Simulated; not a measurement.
**Angle-resolved view of trilayer T-CdI2**

Aim: the bands that angle-resolved photoemission would see on trilayer T-CdI2, and the vacuum level. Spin–orbit coupling is left out of the bands unless a step names it.

Main program and level: unnamed code; DFT, PBE, plane-wave PAW, default files, scalar-relativistic.

**1. Starting point**

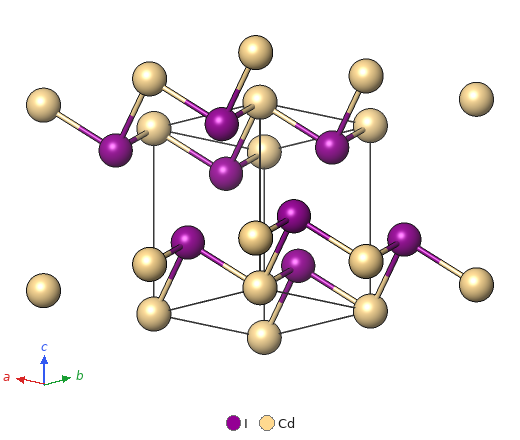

The cell as given, from a free direction (iodine purple, cadmium orange). 2×2×1 cells are drawn. Bonds to atoms that aren't drawn are left out. Some periodic images of atoms are drawn too.

**2. The crystal that the slab is cut from**

The crystal itself, as given and without relaxation, is the reference for what the surface changes.

The input, input.yaml:

```yaml
crystal:
  lattice:
    - [4.244, 0.0, 0.0]
    - [-2.122, 3.6754118137, 0.0]
    - [0.0, 0.0, 6.859]
  atoms:
    - { symbol: I, position: [0.6666666667, 0.3333333333, 0.7508] }
    - { symbol: I, position: [0.3333333333, 0.6666666667, 0.2492] }
    - { symbol: Cd, position: [0.0, 0.0, 0.0] }
kpoints:
  mp_grid: { grid: [6, 6, 4] }
scf:
  occupations: { method: fermi_dirac, width: 0.02 }
  n_extra_bands: 12
hamiltonian:
  xc: pbe
  pseudopotentials: { kind: paw }
output:
  forces: true
  stress: true
  dos:
    projected: true
    de: 0.05
    e_range: [-30, 12]
    nscf_kmesh: { grid: [12, 12, 6] }
```

On the command line:

```console
$ dft run input.yaml --threads 4 --pin off --max-ram 14336MiB --backend cpu --events-out ev --progress --plain --runs-dir out
```

Numbers of over 12 decimals in the logs are rounded to 6 here.

Output:

```text
scf.n_extra_bands = 12 over 27 filled bands (N_el = 54.0): the run solves 39 bands
Engine: dft, aarch64-unknown-linux-gnu
Pseudopotentials: kind: paw
Pseudopotential: I, paw, valence charge 17, recommended cutoff 420 eV (normal), I.paw
Pseudopotential: Cd, paw, valence charge 20, recommended cutoff 420 eV (normal), Cd.paw
Functional definition: PBE
  parameter kappa = 0.804
  parameter beta = 0.066725
  exchange = pbe_x(kappa = kappa, mu = beta*pi^2/3)
  correlation = pbe_c(beta = beta)
Crystal: 3 atoms, lattice volume = 106.990 Å³
Basis set: ecut = 420 eV, 2081 PW (Γ), exchange–correlation on 60×60×96 points (8 copies of the dense FFT grid, shifted against one another)
Bands: 39, of which v1, the nominal top of the filled ones, is band 27 counted from 1 (26 counted from 0)
Symmetry: 12 space group operations
Space group: P-3m1 (ITA 164), of the structure as read, at distance tolerance 4.7e-5 Å
k-points: 24 of 144
Non-local potential: I, projectors of the file, l = 0: 2, l = 1: 2, l = 2: 2, l = 3: 2
Non-local potential: Cd, projectors of the file, l = 0: 3, l = 1: 2, l = 2: 2, l = 3: 1
PAW form: soft (Blöchl's): semilocal exchange-correlation on the pseudo side does not see the compensation charge
PAW one-centre angular grid: I, 590 points (default); XC on 64 Gauss nodes
PAW one-centre angular grid: Cd, 590 points (default); XC on 64 Gauss nodes
Initial density: superposition of atomic densities (neutral atoms: chi_scale 0, normalization atom), corrected by the library's trained network
Initial wavefunctions: pseudopotential atomic-orbital guess
Functional: x = pbe(κ = 0.804, μ = 0.219515), c = pbe(β = 0.066725)
SCF iter   1: F=—  HF=-23281.987901 eV  |F-HF|=—  |Δ(HF+E_count)|=         —  Δρ=5.90e-4  dr2=3.56e-4  ethr=1.77e-3  ⟨swp⟩=7.8  Hψ=4712  notcnv=0  defer=35
preconditioner: auto → Resta (q_TF=auto, 2.434 Å⁻¹)  ε∞=2.7  [insulator: Δε(μ)=2.397 eV  Ē_g=13.998 eV  σ=0.020 eV  W_gap=1.00  n_scr=22 (ndim 8)  ℏωp=18.3 eV  f_vac=0.132  D(μ)=0.00/eV (n_scr^D=0)  ε∞_Penn≈2.7]
SCF iter   2: F=—  HF=-23281.987983 eV  |F-HF|=—  |Δ(HF+E_count)|=   8.15e-5  Δρ=3.88e-4  dr2=3.50e-4  ethr=6.60e-7  ⟨swp⟩=3.0  Hψ=2104  notcnv=0  defer=111
SCF iter   3: F=—  HF=-23281.988048 eV  |F-HF|=—  |Δ(HF+E_count)|=   6.59e-5  Δρ=1.73e-4  dr2=2.90e-5  ethr=6.48e-7  ⟨swp⟩=2.0  Hψ=940  notcnv=0  defer=111
SCF iter   4: F=—  HF=-23281.988063 eV  |F-HF|=—  |Δ(HF+E_count)|=   1.46e-5  Δρ=6.30e-5  dr2=4.68e-6  ethr=5.36e-8  ⟨swp⟩=2.0  Hψ=1353  notcnv=0  defer=111
SCF iter   5: F=—  HF=-23281.988071 eV  |F-HF|=—  |Δ(HF+E_count)|=   8.46e-6  Δρ=2.87e-5  dr2=1.19e-6  ethr=8.67e-9  ⟨swp⟩=2.4  Hψ=1231  notcnv=0  defer=111
SCF iter   6: F=—  HF=-23281.988073 eV  |F-HF|=—  |Δ(HF+E_count)|=   1.82e-6  Δρ=1.79e-5  dr2=6.77e-7  ethr=2.21e-9  ⟨swp⟩=2.0  Hψ=1089  notcnv=0  defer=111
SCF iter   7: F=—  HF=-23281.988073 eV  |F-HF|=—  |Δ(HF+E_count)|=   9.96e-8  Δρ=9.00e-6  dr2=2.84e-7  ethr=1.25e-9  ⟨swp⟩=2.1  Hψ=919  notcnv=0  defer=111
SCF iter   8: F=-23281.988073 eV  HF=-23281.988073 eV  |F-HF|=1.86e-8  |Δ(HF+E_count)|=   3.26e-8  Δρ=2.59e-6  dr2=2.45e-8  ethr=1.85e-10  ⟨swp⟩=9.7  Hψ=4752  notcnv=0
SCF 1 converged in 8 iterations: F = -23281.988073 eV  dr2 = 2.45e-8
  greatest PAW one-centre occupation: 1.000 electrons in one spin orbital (limit 2), on the Cd atom at site 2 (counted from 0), in its partial waves of l = 0
NSCF: frozen V_eff on 100 k-points
SCF converged after 8 iterations
Free energy (F): -23281.988073 eV
Harris-Foulkes:  -23281.988073 eV  (|F-HF|=1.86e-8)
Internal energy: -23281.988073 eV  (E = F + TS)
E sigma→0 (E₀):  -23281.988073 eV
Fermi energy:    7.441764 eV
--- Per-component energies (eV) ---
  E_band       = -1256.917499
  E_kinetic    = 882.395687
  E_local      = -8376.982476  (includes V_loc(G=0)·N_el)
  E_nonlocal   = -147.311964
  E_hartree    = 4118.677970
  E_xc         = -432.298834
  E_vxc        = -478.048055  (∫ρ·V_xc dr)
  E_paw        = -13716.484859  (= ΣΔE_a)
  E_vpaw       = -1374.326863  (= ΣTr[D̂ρ^β])
  E_aug_tail   = 0.000027  (compensation charges beyond the density's cutoff)
  E_ewald      = -5609.983623
  E_smearing   = -0.000000  (= −TS)
  E_closure    = -0.000000  (closes the sum)
  Σ components = -23281.988073   (vs F -23281.988073, Δ=0.00e0)
--- Forces (eV/Å), atoms counted from 1 ---
  atom   1  I     -0.00000000    -0.00000000    -0.12200406
  atom   2  I      0.00000000     0.00000000     0.12200406
  atom   3  Cd     0.00000000    -0.00000000     0.00000000
  max |Σ_I F_I| component: 1.58e-30 eV/Å
--- Stress (GPa, compression-positive) ---
        1.860298       0.000000       0.000000
        0.000000       1.860298       0.000000
        0.000000       0.000000       1.871425
  P = ⅓ Tr σ = 1.8640 GPa (18.640 kbar)
--- Band table (eV; the first three rows and the last of 24) ---
  k-point 0: bands = [... 23 lower, 5.9266, 6.0821, 6.0821, 6.1021, 8.7331, 10.7001, 12.5852, 12.5852, ... 8 higher]
  k-point 1: bands = [... 23 lower, 5.8503, 5.8503, 6.1699, 6.1699, 9.3352, 10.7361, 12.4776, 12.4776, ... 8 higher]
  k-point 2: bands = [... 23 lower, 5.8032, 5.8032, 6.2288, 6.2288, 9.8593, 10.7469, 12.3793, 12.3793, ... 8 higher]
  k-point 23: bands = [... 23 lower, 3.5779, 3.9497, 5.9734, 5.9734, 9.7180, 11.7865, 11.7865, 13.3422, ... 8 higher]
```

Elapsed: 5.4 s, on 4 threads of Arm Neoverse V2, shared host; peak memory 0.48 GiB.

Numbers from this step:

```yaml
free_energy: -23281.9881 eV
fermi_energy: 7.442 eV
symmetry_operations: 12
pressure: 1.864 GPa
gap_on_the_k_mesh: 2.400 eV
zero_of_energy: valence-band maximum
share_of_occupied_states_in_no_projected_shell: 0.0093 of the occupied states in the window
```

The spectra weight each projected shell by its atomic cross section (Dirac–Hartree–Slater) and angular factor, for linear light with the analyser at 0° from the polarisation. Broadening, on top of any smearing of the DOS itself: a Gaussian of 0.15 eV and a Lorentzian of 0.2 eV plus 0.05 times the binding energy (full widths), Fermi edge at 77 K. Curves are cut 10 eV under the photon energy, above any shell that the free atom's threshold puts out of reach, or at the lower edge of the window: 10.4 eV at 21.2 eV, 13.6 eV at 40.8 eV, 13.6 eV at 600 eV, 13.6 eV at 1486.7 eV and 13.6 eV at 5414.7 eV. Dipole terms alone, which is rough above 3 keV; no background, satellites or final-state effects.

How the area divides among the shells (%):

```
shell  21.2 eV  40.8 eV  600 eV  1486.7 eV  5414.7 eV
 I 5s      0.0      1.0     8.0       12.0       30.6
 I 5p     87.6      9.7    14.9       24.1       41.0
Cd 5s      0.0      0.1     0.7        1.0        2.4
Cd 4d     12.2     89.1    76.4       62.8       26.0
```

Cross sections used, in Mb an electron:

```
shell  21.2 eV  40.8 eV  600 eV  1486.7 eV  5414.7 eV
 I 5s        -    0.050  0.0044     9.6e-4     8.5e-5
 I 5p      1.9     0.19  0.0033     7.5e-4     4.8e-5
Cd 5s   0.0084    0.029  0.0017     3.6e-4     3.2e-5
Cd 4d     0.96      3.6   0.022     0.0026     4.5e-5
```

**3. Relaxing the atoms**

System of this step: CdI2. The cell holds 9 atoms: 6 I and 3 Cd. Its edges and angles: a = 4.244 Å, b = 4.244 Å, c = 32.137 Å, α = 90.0°, β = 90.0°, γ = 120.0°. It derives from CdI2. How the cell was made: sheets cut from a layered crystal; 3 sheets. Regions: L1, 1 atom (1 I); L2, 1 atom (1 Cd); L3, 1 atom (1 I); mid, 1 atom (1 Cd); rest, 5 atoms (4 I and 1 Cd). Vacuum lies along c.

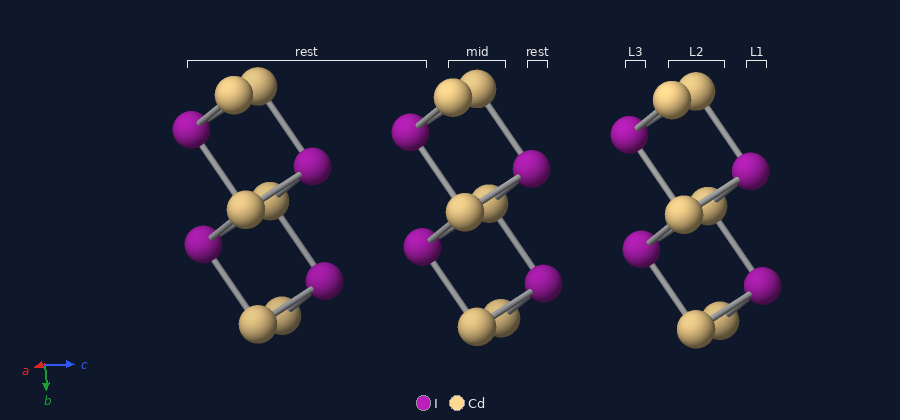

The cell of this step (iodine pink, cadmium orange). 1×2×1 cells are drawn. Some periodic images of atoms are drawn too.

Levels and vacuum steps follow bond lengths, so the atoms are relaxed first. A dispersion term is on, which sets the spacing of the sheets.

The input, input.yaml:

```yaml
crystal:
  lattice:
    - [4.244, 0.0, 0.0]
    - [-2.122, 3.675411814, 0.0]
    - [0.0, 0.0, 32.1365256]
  atoms:
    - { symbol: I, position: [0.333333333, 0.666666667, 0.766620695] }
    - { symbol: Cd, position: [0.0, 0.0, 0.713433153] }
    - { symbol: I, position: [0.666666667, 0.333333333, 0.660245612] }
    - { symbol: I, position: [0.333333333, 0.666666667, 0.553187542] }
    - { symbol: Cd, position: [0.0, 0.0, 0.5] }
    - { symbol: I, position: [0.666666667, 0.333333333, 0.446812458] }
    - { symbol: I, position: [0.333333333, 0.666666667, 0.339754388] }
    - { symbol: Cd, position: [0.0, 0.0, 0.286566847] }
    - { symbol: I, position: [0.666666667, 0.333333333, 0.233379305] }
kpoints:
  mp_grid: { grid: [6, 6, 1] }
scf:
  occupations: { method: fermi_dirac, width: 0.02 }
  n_extra_bands: 9
hamiltonian:
  xc: pbe
  pseudopotentials: { kind: paw }
  dispersion: d3bj
output:
  forces: true
  write_potential: true
  volumetric_format: []
relax:
  f_tol: 0.03
  max_steps: 45
```

Output:

```text
[...]
Crystal: 9 atoms, lattice volume = 501.280 Å³
Basis set: ecut = 420 eV, 9737 PW (Γ), exchange–correlation on 60×60×432 points (8 copies of the dense FFT grid, shifted against one another)
Bands: 90, of which v1, the nominal top of the filled ones, is band 81 counted from 1 (80 counted from 0)
Symmetry: 12 space group operations
[...]
k-points: 7 of 36
[...]
SCF iter   1: F=—  HF=-69848.728357 eV  |F-HF|=—  |Δ(HF+E_count)|=         —  Δρ=5.77e-4  dr2=1.54e-3  ethr=1.77e-3  ⟨swp⟩=12.0  Hψ=3081  notcnv=0  defer=1
[...]
SCF iter   6: F=-69848.732051 eV  HF=-69848.732053 eV  |F-HF|=1.53e-6  |Δ(HF+E_count)|=   2.57e-6  Δρ=1.37e-5  dr2=2.26e-6  ethr=1.35e-8  ⟨swp⟩=9.1  Hψ=4556  notcnv=0
SCF 1 converged in 6 iterations: F = -69848.732051 eV  dr2 = 2.26e-6
[...]
relax step   1: F+E_penalty+E_count = -69848.73205145 eV  Δ(F+E_penalty+E_count) = +0.000e0 eV  max|allowed force component| = 1.323e-1 eV/Å  Δτ_max = 0.0000 Å  (6 SCF iters, dr2 threshold 2.25e-5 eV, accepted)
[...]
iter 1 solved again at ethr=9.89e-6 eV; its pass at ethr=3.10e-3 eV (dr2=1.60e-2 eV) is discarded
[...]
SCF iter   6: F=-69848.732537 eV  HF=-69848.732537 eV  |F-HF|=2.13e-7  |Δ(HF+E_count)|=   9.91e-7  Δρ=5.52e-6  dr2=2.16e-7  ethr=6.75e-10  ⟨swp⟩=11.0  Hψ=4673  notcnv=0
SCF 2 converged in 6 iterations: F = -69848.732537 eV  dr2 = 2.16e-7
relax step   2: F+E_penalty+E_count = -69848.73253691 eV  Δ(F+E_penalty+E_count) = -4.855e-4 eV  max|allowed force component| = 1.320e-1 eV/Å  Δτ_max = 0.1132 Å  (6 SCF iters, dr2 threshold 1.09e-6 eV, accepted)
SCF iter   1: F=—  HF=-69848.741381 eV  |F-HF|=—  |Δ(HF+E_count)|=         —  Δρ=1.43e-3  dr2=5.73e-3  ethr=3.69e-5  ⟨swp⟩=6.7  Hψ=1779  notcnv=0  defer=21
[...]
SCF iter   6: F=-69848.741346 eV  HF=-69848.741346 eV  |F-HF|=2.68e-8  |Δ(HF+E_count)|=   1.86e-7  Δρ=3.72e-6  dr2=7.87e-8  ethr=6.72e-10  ⟨swp⟩=9.9  Hψ=4162  notcnv=0
SCF 3 converged in 6 iterations: F = -69848.741346 eV  dr2 = 7.87e-8
relax step   3: F+E_penalty+E_count = -69848.74134596 eV  Δ(F+E_penalty+E_count) = -8.809e-3 eV  max|allowed force component| = 4.961e-3 eV/Å  Δτ_max = 0.0709 Å  (6 SCF iters, dr2 threshold 1.09e-6 eV, accepted)
[...]
SCF iter   2: F=-69848.741346 eV  HF=-69848.741346 eV  |F-HF|=2.90e-8  |Δ(HF+E_count)|=   1.31e-7  Δρ=1.80e-6  dr2=1.80e-8  ethr=4.84e-11  ⟨swp⟩=8.9  Hψ=3724  notcnv=0
SCF 4 converged in 2 iterations: F = -69848.741346 eV  dr2 = 1.80e-8
relax step   4: F+E_penalty+E_count = -69848.74134599 eV  Δ(F+E_penalty+E_count) = -3.107e-8 eV  max|allowed force component| = 4.899e-3 eV/Å  Δτ_max = 0.0000 Å  (2 SCF iters, accepted)
NSCF: frozen V_eff on 7 k-points
the band table was solved once a step of the walk had ended and its energy, with any forces and stress, was formed, with the checks that follow a solve (3055 applications of the Hamiltonian). They found nothing against the state; the energy, forces and stress were not computed again (output.eigenvalues in the input reference)
SCF converged after 2 iterations
Free energy (F): -69848.741346 eV
[...]
Internal energy: -69848.741346 eV  (E = F + TS)
E sigma→0 (E₀):  -69848.741346 eV
Fermi energy:    2.924231 eV
[...]
--- Forces (eV/Å), atoms counted from 1 ---
  atom   1  I      0.00000000     0.00000000    -0.00025890
  atom   2  Cd     0.00000000    -0.00000000    -0.00489930
  atom   3  I      0.00000000    -0.00000000     0.00382662
  atom   4  I      0.00000000     0.00000000    -0.00122558
  atom   5  Cd     0.00000000     0.00000000     0.00000000
  atom   6  I      0.00000000    -0.00000000     0.00122558
  atom   7  I      0.00000000     0.00000000    -0.00382662
  atom   8  Cd     0.00000000     0.00000000     0.00489930
  atom   9  I      0.00000000    -0.00000000     0.00025890
  max |Σ_I F_I| component: 1.42e-17 eV/Å
--- Band table (eV; the first three rows and the last of 7) ---
  k-point 0: bands = [... 77 lower, 1.6991, 1.6991, 1.7373, 1.7373, 4.3249, 4.7090, 5.1566, 6.2449, ... 5 higher]
  k-point 1: bands = [... 77 lower, 1.5444, 1.5794, 1.6748, 1.7390, 4.9738, 5.0834, 5.2239, 6.8585, ... 5 higher]
  k-point 2: bands = [... 77 lower, 1.4186, 1.4433, 1.5454, 1.6415, 4.3728, 4.5919, 4.7842, 6.8021, ... 5 higher]
  k-point 6: bands = [... 77 lower, 1.0870, 1.0870, 1.3739, 1.3739, 4.4735, 4.7591, 5.0497, 7.3824, ... 5 higher]
--- Relaxed structure (4 steps of the walk, 4 accepted, 0 SCFs on fresh bases) ---
  F+E_penalty+E_count = -69848.74134599 eV   max|allowed force component| = 4.899e-3 eV/Å
  atoms:
    - { symbol: I, position: [0.333333, 0.666667, 0.766842] }
    - { symbol: Cd, position: [-3.4441554146249973e-19, 0, 0.712819] }
    - { symbol: I, position: [0.666667, 0.333333, 0.658928] }
    - { symbol: I, position: [0.333333, 0.666667, 0.553833] }
    - { symbol: Cd, position: [0, 0, 0.5] }
    - { symbol: I, position: [0.666667, 0.333333, 0.446167] }
    - { symbol: I, position: [0.333333, 0.666667, 0.341072] }
    - { symbol: Cd, position: [3.444155414624991e-19, 0, 0.287181] }
    - { symbol: I, position: [0.666667, 0.333333, 0.233158] }
```

It took 17 s on 4 threads; peak memory 1.3 GiB.

The steps of the relaxation:

```
step  energy less that of the first step (eV)  largest force component (eV/Å)
   1                                   0.0000                          0.1323
   2                                  -0.0005                          0.1320
   3                                  -0.0093                          0.0050
   4                                  -0.0093                          0.0049
```

Forces are held to the 12 operations that the run works with; a distortion that breaks them can't arise in this run.

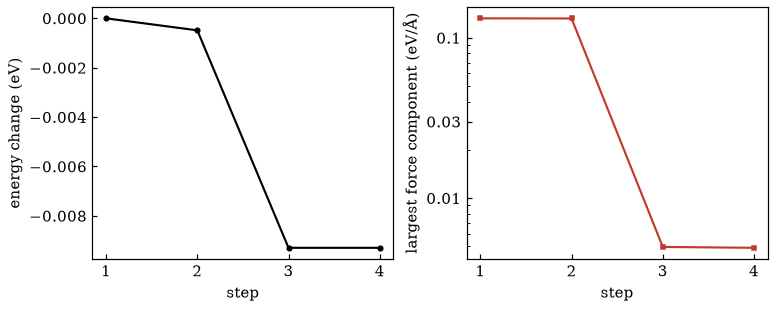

Energy and largest force along the relaxation.

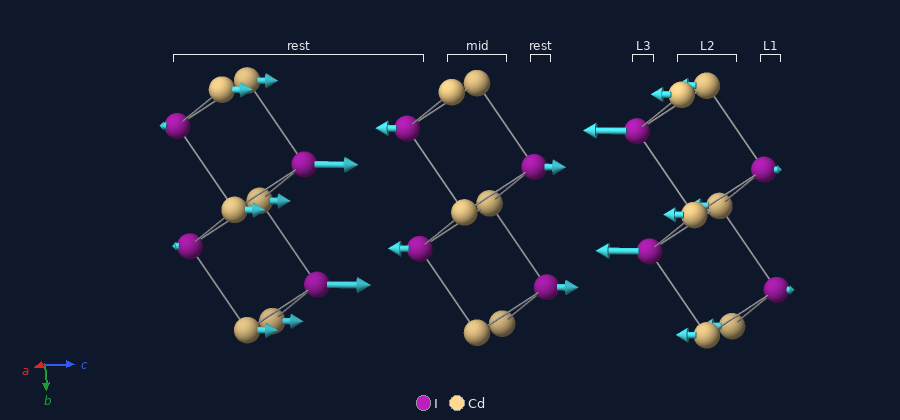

Displacements in the relaxation, exaggerated; the longest in the cell stands for 0.04 Å. 1×2×1 cells are drawn. Some periodic images of atoms are drawn too.

The atoms that moved most (Å):

```
atom     dx     dy      dz  length
  I3  0.000  0.000  -0.042   0.042
  I7  0.000  0.000   0.042   0.042
  I6  0.000  0.000  -0.021   0.021
  I4  0.000  0.000   0.021   0.021
 Cd2  0.000  0.000  -0.020   0.020
 Cd8  0.000  0.000   0.020   0.020
  I1  0.000  0.000   0.007   0.007
  I9  0.000  0.000  -0.007   0.007
```

Final coordinates:

```cif
data_structure
_symmetry_space_group_name_H-M 'P 1'
_symmetry_Int_Tables_number 1
_cell_length_a 4.2440
_cell_length_b 4.2440
_cell_length_c 32.1365
_cell_angle_alpha 90.000
_cell_angle_beta 90.000
_cell_angle_gamma 120.000
_cell_volume 501.28
loop_
_atom_site_label
_atom_site_type_symbol
_atom_site_fract_x
_atom_site_fract_y
_atom_site_fract_z
_atom_site_occupancy
I1 I 0.33333 0.66667 0.76684 1
Cd2 Cd 0.00000 0.00000 0.71282 1
I3 I 0.66667 0.33333 0.65893 1
I4 I 0.33333 0.66667 0.55383 1
Cd5 Cd 0.00000 0.00000 0.50000 1
I6 I 0.66667 0.33333 0.44617 1
I7 I 0.33333 0.66667 0.34107 1
Cd8 Cd 0.00000 0.00000 0.28718 1
I9 I 0.66667 0.33333 0.23316 1
```

This step gave:

```yaml
free_energy: -69848.7413 eV
fermi_energy: 2.924 eV
gap_on_the_k_mesh: 2.350 eV
ionisation_potential_upper_face: 6.256 eV
upper_vacuum_level_less_the_lowest_empty_level_kohn_sham_affinity: 3.905 eV
ionisation_potential_lower_face: 6.256 eV
```

The relaxation ends 1.0 meV an atom lower, with a largest force component of 0.0049 eV/Å.

(Part 1 of 3 ends here.)

[Logs are printed without paths, hosts, clocks, repeated set-up lines and the standing remarks that a program may print on its own settings, such as how far it seeks lower states.]

[Hosts, paths, dates, database ids (printed as entryN), source tags and the programs' standing remarks are cut or masked in the printed files.]

[Maps of the electrostatic potential energy from the program leave out the sawtooth potential of an applied field or a dipole correction, so their vacuum need not be flat; work functions include it.]
